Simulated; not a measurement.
## Field-gradient calculation, with input and output: Fe

The run: field-gradient calculation of Fe (P-1, 2 atoms in the cell). Method and program: DFT, PBE, PAW with the program's default frozen-core files, scalar-relativistic, no spin polarisation.

The structure derives from a Materials Project entry. It belongs to a series of runs on one base structure; here: equal xy, yz and zx shear strains of +2 %, PAW files. Figures and captions count atoms from 1; the log counts them from 0 in places.

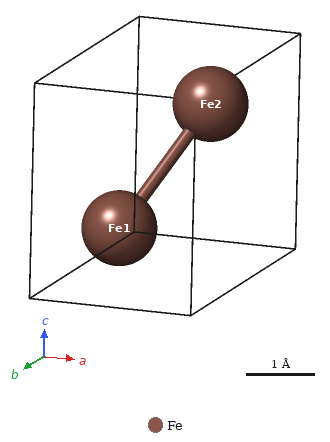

Fig. 1: The structure (ball-and-stick view of the cell of the calculation, seen at an oblique angle; atoms are numbered from 1 in the order of the input). Near neighbours in the crystal (not all of them lie inside the picture): Fe has 12 Fe at 2.36 to 2.46 Å.

## Input
```yaml
crystal:
  lattice:
    - [2.4341575853, 0.0243415759, 0.0243415759]
    - [-1.1959983696, 2.0958715178, 0.0089096351]
    - [0.0384193447, 0.0384193447, 3.84193447]
  atoms:
    - { symbol: Fe, position: [0.3333333333, 0.6666666667, 0.25] }
    - { symbol: Fe, position: [0.6666666667, 0.3333333333, 0.75] }
kpoints:
  mp_grid: { grid: [17, 17, 10] }
scf:
  occupations: { method: fermi_dirac, width: 0.08 }
hamiltonian:
  xc: pbe
  pseudopotentials: { kind: paw }
output:
  forces: true
  stress: true
  eigenvalues: true
  efg: { contact_densities: true }
```

Launch command:
```bash
dft run input.yaml --threads 1 --pin off --max-ram 3072MiB --backend cpu --events-out ev --progress --plain --runs-dir out
```

## Log
```
Engine: dft, x86_64-unknown-linux-gnu
Pseudopotentials: kind: paw
Pseudopotential: Fe, paw, valence charge 16, recommended cutoff 420 eV (normal), Fe.paw
Functional definition: PBE
  parameter kappa = 0.804
  parameter beta = 0.06672455060314922
  exchange = pbe_x(kappa = kappa, mu = beta*pi^2/3)
  correlation = pbe_c(beta = beta)
Crystal: 2 atoms, lattice volume = 19.708 Å³
Basis set: ecut = 420 eV, 387 PW (Γ), exchange–correlation on 36×36×54 points (8 copies of the dense FFT grid, shifted against one another)
Bands: 20, of which v1, the nominal top of the filled ones, is band 16 counted from 1 (15 counted from 0)
Symmetry: 2 space group operations
Space group: P-1 (ITA 2), of the structure as read, at distance tolerance 2.7e-5 Å
k-points: 1446 of 2890
Non-local potential: Fe, projectors of the file, l = 0: 3, l = 1: 2, l = 2: 3, l = 3: 1
PAW form: soft (Blöchl's): semilocal exchange-correlation on the pseudo side does not see the compensation charge
PAW one-centre angular grid: Fe, 590 points (default); XC on 64 Gauss nodes
Initial density: superposition of atomic densities (neutral atoms: chi_scale 0, normalization atom), corrected by the library's trained network
Initial wavefunctions: pseudopotential atomic-orbital guess
Functional: x = pbe(κ = 0.804, μ = 0.2195149727645171), c = pbe(β = 0.06672455060314922)
SCF iter   1: F=—  HF=-8960.802432 eV  |F-HF|=—  |Δ(HF+E_count)|=         —  Δρ=5.98e-3  dr2=2.36e-3  ethr=1.77e-3  ⟨swp⟩=5.1  Hψ=242849  notcnv=0  defer=991
automatic band count: the SCF goes on with 24 bands, as 20 were too few: the levels above may hold too much charge
preconditioner: auto → none  [metal: Δε(μ)=0.001 eV  Ē_g=11.097 eV  σ=0.080 eV  W_gap=0.00  n_scr=4 (ndim 8)  ℏωp=33.5 eV  f_vac=0.000  D(μ)=2.54/eV (n_scr^D=34)  sad-step TF]
SCF iter   2: F=—  HF=-8960.802718 eV  |F-HF|=—  |Δ(HF+E_count)|=   2.86e-4  Δρ=3.03e-3  dr2=5.67e-4  ethr=7.38e-6  ⟨swp⟩=2.1  Hψ=59725  notcnv=0  defer=1087
SCF iter   3: F=—  HF=-8960.802880 eV  |F-HF|=—  |Δ(HF+E_count)|=   1.62e-4  Δρ=5.43e-4  dr2=2.03e-5  ethr=1.77e-6  ⟨swp⟩=2.2  Hψ=48925  notcnv=0  defer=1087
SCF iter   4: F=—  HF=-8960.802884 eV  |F-HF|=—  |Δ(HF+E_count)|=   4.08e-6  Δρ=5.40e-5  dr2=2.35e-7  ethr=6.35e-8  ⟨swp⟩=2.1  Hψ=46300  notcnv=0  defer=1087
iter 5 did not close the SCF: its close was put off for the readings that it lacked (scf_convergence_deferred on its scf_iter line)
SCF iter   5: F=-8960.802884 eV  HF=-8960.802884 eV  |F-HF|=3.86e-8  |Δ(HF+E_count)|=   2.36e-7  Δρ=2.40e-5  dr2=4.35e-8  ethr=7.35e-10  ⟨swp⟩=2.1  Hψ=54672  notcnv=0  defer=1087
SCF iter   6: F=-8960.802884 eV  HF=-8960.802884 eV  |F-HF|=1.90e-9  |Δ(HF+E_count)|=   9.78e-9  Δρ=6.19e-6  dr2=2.08e-9  ethr=1.36e-10  ⟨swp⟩=6.0  Hψ=138997  notcnv=0
SCF 1 converged in 6 iterations: F = -8960.802884 eV  dr2 = 2.08e-9
  greatest PAW one-centre occupation: 1.000 electrons in one spin orbital (limit 2), on the Fe atom at site 1 (counted from 0), in its partial waves of l = 0
SCF converged after 6 iterations
Free energy (F): -8960.802884 eV
Harris-Foulkes:  -8960.802884 eV  (|F-HF|=1.90e-9)
Internal energy: -8960.749859 eV  (E = F + TS)
E sigma→0 (E₀):  -8960.776372 eV
Entropy (-TS):   -0.053025 eV (-26.512 meV/atom)
Fermi energy:    21.961531 eV
--- Per-component energies (eV) ---
  E_band       = -327.582383
  E_kinetic    = 713.265016
  E_local      = -3768.238533  (includes V_loc(G=0)·N_el)
  E_nonlocal   = 425.586131
  E_hartree    = 1600.189246
  E_xc         = -239.991379
  E_vxc        = -309.355071  (∫ρ·V_xc dr)
  E_paw        = -2726.737241  (= ΣΔE_a)
  E_vpaw       = -589.220865  (= ΣTr[D̂ρ^β])
  E_aug_tail   = 0.001994  (compensation charges beyond the density's cutoff)
  E_ewald      = -4964.825092
  E_smearing   = -0.053025  (= −TS)
  E_closure    = -0.000000  (closes the sum)
  Σ components = -8960.802884   (vs F -8960.802884, Δ=0.00e0)
--- Forces (eV/Å), atoms counted from 1 ---
  atom   1  Fe    -0.04422746     0.00070511     0.00912624
  atom   2  Fe     0.04422746    -0.00070511    -0.00912624
  max |Σ_I F_I| component: 0.00e0 eV/Å
--- Stress (GPa, compression-positive) ---
       10.725853      -4.184639      -3.673553
       -4.184639      10.845972      -3.674955
       -3.673558      -3.674960      12.260568
  P = ⅓ Tr σ = 11.2775 GPa (112.775 kbar)
--- PAW observables at the nuclei: V_zz in 10²¹ V/m², potentials from the cell's mean, atoms counted from 1 ---
  atom   1  Fe V_zz =    -0.513185   η = 0.7584   by run symmetry: allowed
            electrostatic potential = -3216.031283 V   contact ρ = 100586.013837 e/Å³
  atom   2  Fe V_zz =    -0.513185   η = 0.7584   by run symmetry: allowed
            electrostatic potential = -3216.031283 V   contact ρ = 100586.013837 e/Å³
--- Band table (eV; the first three rows and the last of 1446) ---
  k-point 0: bands = ["-65.3419", "-65.1845", "-31.7215", "-31.1143", "-31.1009", "-31.0135", "-30.9911", "-30.9724", "12.7204", "16.7636", "20.0745", "20.3423", "20.3426", "20.5882", "20.8186", "21.0549", "21.0932", "22.4389", "22.6920", "22.7463", "31.0682", "43.4652", "47.0949", "47.9369"]
  k-point 1: bands = ["-65.3380", "-65.1883", "-31.7039", "-31.1118", "-31.0984", "-31.0197", "-30.9938", "-30.9875", "12.8370", "16.7517", "20.0179", "20.2834", "20.3148", "20.5432", "20.7739", "21.1485", "21.2039", "22.0723", "22.6933", "22.7475", "31.6285", "43.3883", "46.8217", "47.5693"]
  k-point 2: bands = ["-65.3269", "-65.1995", "-31.6527", "-31.1044", "-31.0910", "-31.0569", "-31.0116", "-31.0014", "13.1802", "16.6830", "19.9159", "20.1840", "20.2173", "20.4195", "20.6497", "21.2433", "21.3877", "21.4604", "22.6803", "22.7358", "33.0640", "43.1726", "46.1803", "46.5147"]
  k-point 1445: bands = ["-65.2166", "-65.1628", "-31.5736", "-31.4572", "-31.3871", "-31.2368", "-31.1525", "-31.0695", "17.0122", "17.3595", "17.9244", "19.1623", "20.0027", "20.5690", "20.8580", "22.7116", "22.8537", "23.0413", "24.1108", "27.6360", "31.8599", "34.5802", "37.3986", "37.7631"]
```

## Results in brief

```tsv
quantity	value
outcome	converged
space group (tolerance 0.01 Å)	P-1 (2)
electrons treated	32
free energy	−8960.8029 eV
Fermi energy	21.962 eV
pressure	11.28 GPa
field gradient V_zz (10²¹ V/m²)	Fe −0.51, Fe −0.51
largest force (length of the vector)	0.045 eV/Å
hardware	1 thread of Intel Xeon @ 2.90GHz (Ice Lake), 64 GiB of memory available, shared host
wall time	38 s
peak memory	0.88 GiB
```

The run has no spin polarisation, so a magnetic state may lie lower. The cell is under a pressure of 11.3 GPa at this level, so it is not at its equilibrium volume.
